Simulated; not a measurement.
# Run report: SiS2, geometry relaxation (part 1 of 2)

System: SiS2 (I-42d, 12 atoms in the cell).
Method: DFT r2SCAN, scalar-relativistic, plane waves, PAW, no spin polarisation.

The structure derives from an entry of the Crystallography Open Database. It belongs to a series of runs on one base structure; here: equal strain along all axes, cell held, atoms relaxed: -3.0 %. Figures and captions count atoms from 1; the log counts them from 0 in places.

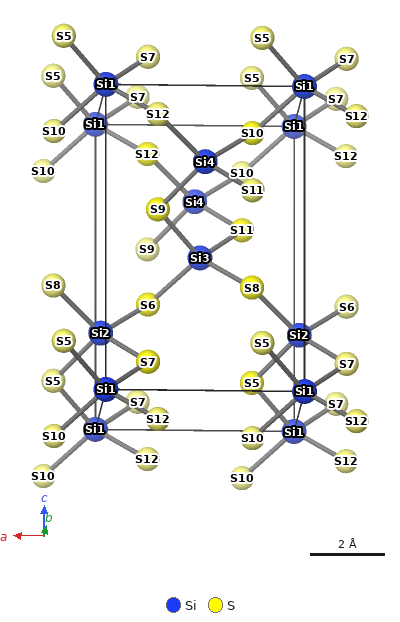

Fig. 1: The structure as given in the input (ball-and-stick view of the cell of the calculation, seen at an oblique angle; neighbours outside the cell are drawn fainter; atoms are numbered from 1 in the order of the input). An atom can appear more than once, as a periodic image. Near neighbours in the periodic cell (some may lie outside the picture): Si has 4 S at 2.10 Å; S has 2 Si at 2.10 Å.

### Input file
```yaml
crystal:
  lattice:
    - [5.3872981158, 0.0, 0.0]
    - [0.0, 5.3872981158, 0.0]
    - [0.0, 0.0, 8.4357275751]
  atoms:
    - { symbol: Si, position: [0.0, 0.0, 0.0] }
    - { symbol: Si, position: [0.0, 0.5, 0.25] }
    - { symbol: Si, position: [0.5, 0.5, 0.5] }
    - { symbol: Si, position: [0.5, 0.0, 0.75] }
    - { symbol: S, position: [0.2253201905, 0.25, 0.125] }
    - { symbol: S, position: [0.75, 0.2746798095, 0.375] }
    - { symbol: S, position: [0.7746798095, 0.75, 0.125] }
    - { symbol: S, position: [0.25, 0.7253201905, 0.375] }
    - { symbol: S, position: [0.7253201905, 0.75, 0.625] }
    - { symbol: S, position: [0.25, 0.7746798095, 0.875] }
    - { symbol: S, position: [0.2746798095, 0.25, 0.625] }
    - { symbol: S, position: [0.75, 0.2253201905, 0.875] }
basis:
  ecutwfc: 500
kpoints:
  mp_grid: { grid: [4, 4, 4] }
hamiltonian:
  xc: r2scan
scf:
  occupations: { method: gaussian, width: 0.02 }
output:
  forces: true
  stress: true
  eigenvalues: true
relax:
  adjacent_minimum: "off"
  f_tol: 0.008
  max_steps: 40
```

Run as:
```bash
dft run input.yaml --threads 1 --pin off --max-ram 2560MiB --backend cpu --events-out ev --progress --plain --runs-dir out
```

### Output
```
Warning: output.stress: scf.convergence.dr2_threshold = 6.4e-8 eV (the default of a walk held to its f_tol) is looser than the 1.2e-9 eV advised for a printed stress (1e-10 eV for each atom of the cell: 12). What an SCF threshold leaves in a stress goes as its square root, and in the free energy as the threshold itself, and one threshold admits the most on a small cell: of the crystals measured, under no hybrid functional and no lock of the moments, on runs that ended without the residual-converged pass, on stresses that held no estimate of that error, the worst erred by over 100 MPa in a component at 1e-7 eV an atom and by under 5 at 1e-10. Every solve of this run answers to scf.convergence.dr2_threshold, and the tensor of one is reported: a single SCF on the reported geometry and on this run's grids (its basis.xc_grid and basis.ecutrho_ratio typed), with scf.convergence.dr2_threshold at 1.2e-9 eV or tighter, prints it and tightens no other solve. Else set scf.convergence.dr2_threshold to 1.2e-9 eV or tighter. The threshold is an SCF's pass mark: one that does not reach it within its budget of iterations ends unconverged, or closes short of it on a stop that the run arms, and scf.convergence.dr2_threshold's page says what that costs each kind of run
Engine: dft, x86_64-unknown-linux-gnu
Pseudopotentials: kind: paw
Pseudopotential: Si, paw, valence charge 4, recommended cutoff 500 eV (meta_gga), Si.paw
Pseudopotential: S, paw, valence charge 6, recommended cutoff 500 eV (meta_gga), S.paw
Functional definition: r2SCAN
  parameter k0 = 0.174
  parameter k1 = 0.065
  parameter a1 = 4.9479
  exchange = r2scan_x(k0 = k0, k1 = k1, a1 = a1)
  correlation = r2scan_c
Crystal: 12 atoms, lattice volume = 244.830 Å³
Basis set: ecut = 500 eV, 6179 PW (Γ), exchange–correlation on 160×160×256 points (64 copies of the dense FFT grid, shifted against one another)
Bands: 44, of which v1, the nominal top of the filled ones, is band 32 counted from 1 (31 counted from 0)
Symmetry: 16 space group operations
Space group: I-42d (ITA 122), of the structure as read, at distance tolerance 6.3e-5 Å
k-points: 18 of 64 (time reversal used)
Non-local potential: Si, projectors of the file, l = 0: 2, l = 1: 2, l = 2: 2
Non-local potential: S, projectors of the file, l = 0: 2, l = 1: 2, l = 2: 2
PAW form: soft (Blöchl's): semilocal exchange-correlation on the pseudo side does not see the compensation charge
PAW frozen core: Si, regenerated for the run's functional (the file was generated under x = pbe(κ = 0.804, μ = 0.2195149727645171), c = pbe(β = 0.06672455060314922))
PAW frozen core: S, regenerated for the run's functional (the file was generated under x = pbe(κ = 0.804, μ = 0.2195149727645171), c = pbe(β = 0.06672455060314922))
PAW one-centre angular grid: Si, 302 points (default); XC on 160 Gauss nodes
PAW one-centre angular grid: S, 302 points (default); XC on 160 Gauss nodes
Initial density: superposition of atomic densities (neutral atoms: chi_scale 0, normalization atom), corrected by the library's trained network
Initial wavefunctions: pseudopotential atomic-orbital guess
Functional: x = r2scan, c = r2scan; τ floored in thin density (d = 2e-4 eV/Å³)
SCF iter   1: F=—  HF=-9811.204614 eV  |F-HF|=—  |Δ(HF+E_count)|=         —  Δρ=5.11e-3  dr2=7.82e-2  dr2_τ=1.93e-1  ethr=1.77e-3  ⟨swp⟩=9.2  Hψ=4380  notcnv=0  defer=1
preconditioner: auto → Resta (q_TF=auto, 2.182 Å⁻¹)  ε∞=4.0  [insulator: Δε(μ)=3.306 eV  Ē_g=11.043 eV  σ=0.020 eV  W_gap=1.00  n_scr=36 (ndim 8)  ℏωp=19.0 eV  f_vac=0.000  D(μ)=0.00/eV (n_scr^D=0)  ε∞_Penn≈4.0]
SCF iter   2: F=—  HF=-9811.341054 eV  |F-HF|=—  |Δ(HF+E_count)|=   1.36e-1  Δρ=3.29e-3  dr2=2.81e-2  dr2_τ=2.41e-4  ethr=1.22e-4  ⟨swp⟩=2.3  Hψ=1562  notcnv=0  defer=86
SCF iter   3: F=—  HF=-9811.332041 eV  |F-HF|=—  |Δ(HF+E_count)|=   9.01e-3  Δρ=4.80e-4  dr2=5.92e-4  dr2_τ=4.30e-5  ethr=4.38e-5  ⟨swp⟩=3.0  Hψ=1401  notcnv=0  defer=86
SCF iter   4: F=—  HF=-9811.332128 eV  |F-HF|=—  |Δ(HF+E_count)|=   8.67e-5  Δρ=1.53e-4  dr2=6.04e-5  dr2_τ=1.54e-6  ethr=9.26e-7  ⟨swp⟩=2.1  Hψ=1161  notcnv=0  defer=86
SCF iter   5: F=—  HF=-9811.332139 eV  |F-HF|=—  |Δ(HF+E_count)|=   1.06e-5  Δρ=2.52e-5  dr2=2.31e-6  dr2_τ=5.09e-8  ethr=9.43e-8  ⟨swp⟩=2.2  Hψ=1224  notcnv=0  defer=86
SCF iter   6: F=-9811.332140 eV  HF=-9811.332140 eV  |F-HF|=4.94e-8  |Δ(HF+E_count)|=   1.34e-6  Δρ=7.70e-6  dr2=2.01e-7  dr2_τ=1.71e-8  ethr=2.50e-9  ⟨swp⟩=12.6  Hψ=4010  notcnv=0
SCF 1 converged in 6 iterations: F = -9811.332140 eV  dr2 = 2.01e-7
  greatest PAW one-centre occupation: 0.884 electrons in one spin orbital (limit 2), on the S atom at site 11 (counted from 0), in its partial waves of l = 0
relax step   1: F+E_penalty+E_count = -9811.33213991 eV  Δ(F+E_penalty+E_count) = +0.000e0 eV  max|allowed force component| = 5.708e-1 eV/Å  Δτ_max = 0.0000 Å  (6 SCF iters, dr2 threshold 1.60e-6 eV, accepted)
Initial density: handed on by an earlier stage of this run
Initial wavefunctions: those handed on with the density
iter 1 solved again at ethr=2.49e-5 eV; its pass at ethr=3.10e-3 eV (dr2=1.59e-2 eV) is discarded
SCF iter   1: F=—  HF=-9811.421820 eV  |F-HF|=—  |Δ(HF+E_count)|=         —  Δρ=2.65e-3  dr2=1.57e-2  dr2_τ=4.31e-2  ethr=2.49e-5  ⟨swp⟩=2.4  Hψ=3009  notcnv=0  defer=88
preconditioner: auto → Resta (q_TF=auto, 2.182 Å⁻¹)  ε∞=4.0  [insulator: Δε(μ)=3.230 eV  Ē_g=10.910 eV  σ=0.020 eV  W_gap=1.00  n_scr=36 (ndim 8)  ℏωp=19.0 eV  f_vac=0.000  D(μ)=0.00/eV (n_scr^D=0)  ε∞_Penn≈4.0]
SCF iter   2: F=—  HF=-9811.424669 eV  |F-HF|=—  |Δ(HF+E_count)|=   2.85e-3  Δρ=1.49e-3  dr2=4.10e-3  dr2_τ=6.14e-5  ethr=2.45e-5  ⟨swp⟩=2.4  Hψ=1396  notcnv=0  defer=88
SCF iter   3: F=—  HF=-9811.424430 eV  |F-HF|=—  |Δ(HF+E_count)|=   2.39e-4  Δρ=1.91e-4  dr2=6.46e-5  dr2_τ=1.31e-5  ethr=6.41e-6  ⟨swp⟩=2.2  Hψ=1160  notcnv=0  defer=88
SCF iter   4: F=-9811.424499 eV  HF=-9811.424494 eV  |F-HF|=5.20e-6  |Δ(HF+E_count)|=   6.39e-5  Δρ=5.85e-5  dr2=6.29e-6  dr2_τ=3.19e-7  ethr=3.18e-8  ⟨swp⟩=14.0  Hψ=4637  notcnv=0
SCF 2 converged in 4 iterations: F = -9811.424499 eV  dr2 = 6.29e-6
  greatest PAW one-centre occupation: 0.884 electrons in one spin orbital (limit 2), on the S atom at site 8 (counted from 0), in its partial waves of l = 0
relax step   2: F+E_penalty+E_count = -9811.42449920 eV  Δ(F+E_penalty+E_count) = -9.236e-2 eV  max|allowed force component| = 5.458e-2 eV/Å  Δτ_max = 0.0371 Å  (4 SCF iters, dr2 threshold 2.04e-5 eV, accepted)
SCF iter   1: F=—  HF=-9811.425262 eV  |F-HF|=—  |Δ(HF+E_count)|=         —  Δρ=2.91e-4  dr2=1.83e-4  dr2_τ=4.74e-4  ethr=2.66e-6  ⟨swp⟩=3.0  Hψ=1915  notcnv=0  defer=86
preconditioner: auto → Resta (q_TF=auto, 2.182 Å⁻¹)  ε∞=4.0  [insulator: Δε(μ)=3.202 eV  Ē_g=10.883 eV  σ=0.020 eV  W_gap=1.00  n_scr=36 (ndim 8)  ℏωp=19.0 eV  f_vac=0.000  D(μ)=0.00/eV (n_scr^D=0)  ε∞_Penn≈4.0]
SCF iter   2: F=—  HF=-9811.425367 eV  |F-HF|=—  |Δ(HF+E_count)|=   1.05e-4  Δρ=1.68e-4  dr2=5.48e-5  dr2_τ=6.38e-7  ethr=2.86e-7  ⟨swp⟩=2.2  Hψ=1448  notcnv=0  defer=86
SCF iter   3: F=—  HF=-9811.425371 eV  |F-HF|=—  |Δ(HF+E_count)|=   3.63e-6  Δρ=2.38e-5  dr2=1.12e-6  dr2_τ=1.97e-7  ethr=8.56e-8  ⟨swp⟩=2.7  Hψ=1337  notcnv=0  defer=86
SCF iter   4: F=-9811.425372 eV  HF=-9811.425372 eV  |F-HF|=1.12e-7  |Δ(HF+E_count)|=   1.18e-6  Δρ=8.05e-6  dr2=1.33e-7  dr2_τ=5.82e-9  ethr=2.91e-10  ⟨swp⟩=11.1  Hψ=4052  notcnv=0
SCF 3 converged in 4 iterations: F = -9811.425372 eV  dr2 = 1.33e-7
relax step   3: F+E_penalty+E_count = -9811.42537202 eV  Δ(F+E_penalty+E_count) = -8.728e-4 eV  max|allowed force component| = 1.863e-3 eV/Å  Δτ_max = 0.0039 Å  (4 SCF iters, dr2 threshold 1.86e-7 eV, accepted)
iter 1 solved again at ethr=2.07e-10 eV; its pass at ethr=3.10e-3 eV (dr2=1.33e-7 eV) is discarded
SCF iter   1: F=—  HF=-9811.425372 eV  |F-HF|=—  |Δ(HF+E_count)|=         —  Δρ=8.05e-6  dr2=1.33e-7  dr2_τ=5.81e-9  ethr=2.07e-10  ⟨swp⟩=1.0  Hψ=2016  notcnv=0
preconditioner: auto → Resta (q_TF=auto, 2.182 Å⁻¹)  ε∞=4.0  [insulator: Δε(μ)=3.200 eV  Ē_g=10.882 eV  σ=0.020 eV  W_gap=1.00  n_scr=36 (ndim 8)  ℏωp=19.0 eV  f_vac=0.000  D(μ)=0.00/eV (n_scr^D=0)  ε∞_Penn≈4.0]
SCF iter   2: F=-9811.425372 eV  HF=-9811.425372 eV  |F-HF|=4.91e-8  |Δ(HF+E_count)|=   7.19e-8  Δρ=5.11e-6  dr2=5.73e-8  dr2_τ=1.06e-9  ethr=1.00e-10  ⟨swp⟩=3.0  Hψ=2322  notcnv=0
SCF 4 converged in 2 iterations: F = -9811.425372 eV  dr2 = 5.73e-8
  greatest PAW one-centre occupation: 0.884 electrons in one spin orbital (limit 2), on the S atom at site 10 (counted from 0), in its partial waves of l = 0
relax step   4: F+E_penalty+E_count = -9811.42537203 eV  Δ(F+E_penalty+E_count) = -9.548e-9 eV  max|allowed force component| = 1.875e-3 eV/Å  Δτ_max = 0.0000 Å  (2 SCF iters, accepted)
iter 1 solved again at ethr=8.96e-11 eV; its pass at ethr=3.10e-3 eV (dr2=5.73e-8 eV) is discarded
SCF iter   1: F=—  HF=-9811.425372 eV  |F-HF|=—  |Δ(HF+E_count)|=         —  Δρ=5.11e-6  dr2=5.73e-8  dr2_τ=1.06e-9  ethr=8.96e-11  ⟨swp⟩=1.0  Hψ=2304  notcnv=0
SCF iter   2: F=-9811.425372 eV  HF=-9811.425372 eV  |F-HF|=2.16e-8  |Δ(HF+E_count)|=   3.10e-8  Δρ=3.28e-6  dr2=2.54e-8  dr2_τ=4.16e-10  ethr=8.96e-11  ⟨swp⟩=3.0  Hψ=2016  notcnv=0
SCF 5 converged in 2 iterations: F = -9811.425372 eV  dr2 = 2.54e-8
```

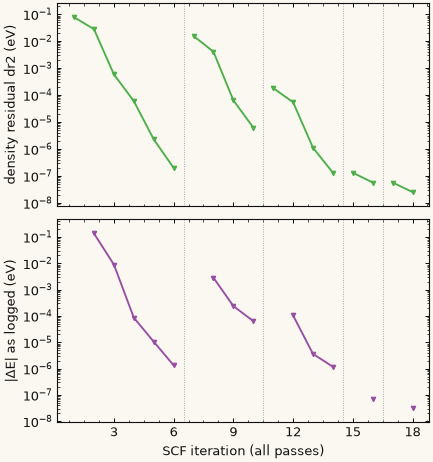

Fig. 2: Convergence of the self-consistent field: density residual dr2 and size of the energy change against the SCF iteration. Dotted lines part the SCF passes that the log prints in full.

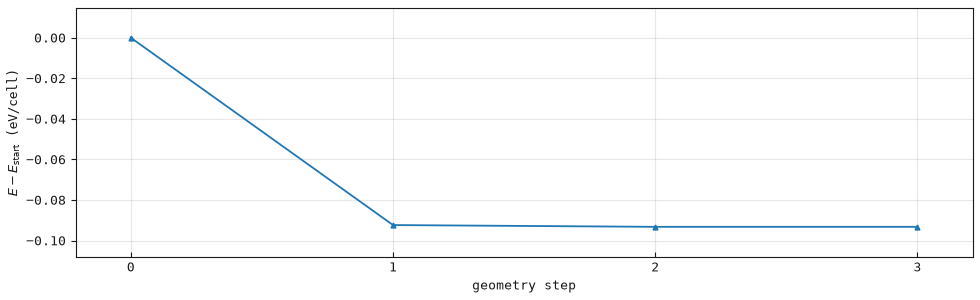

Fig. 3: Progress of the relaxation, step by step (the first geometry is step 0 here and step 1 in the log).

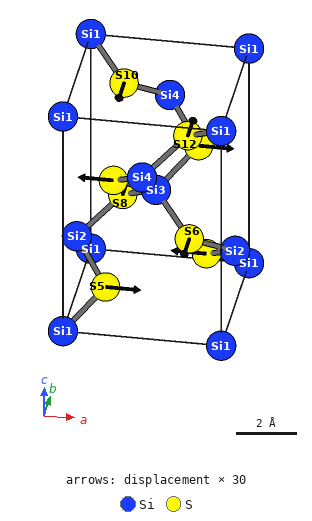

Fig. 4: The starting structure with the displacements as black arrows, magnified 30 times (ball-and-stick view of the cell of the calculation, seen at an oblique angle). The energy falls by 93.2 meV per cell of the calculation in 3 geometry steps. Largest force component: 0.57 eV/Å at the start, 0.0019 eV/Å at the end. The largest moves, 0.041 Å, are those of 8 atoms (S5, S6, S7, S8 and others). Si stays in place. The cell doesn't change. Among the contacts that change: Si1–S10 2.097 → 2.121 Å. The space group stays I-42d (No. 122). (Atoms are counted from 1 in the order of the input.)

The r2SCAN relaxation behind this (12 atoms in its input) took 87 s on one thread of virtual AMD Turin (Zen 5), with a peak memory of 0.9 GiB. The host was shared, so the time is rough. The program was a development build.
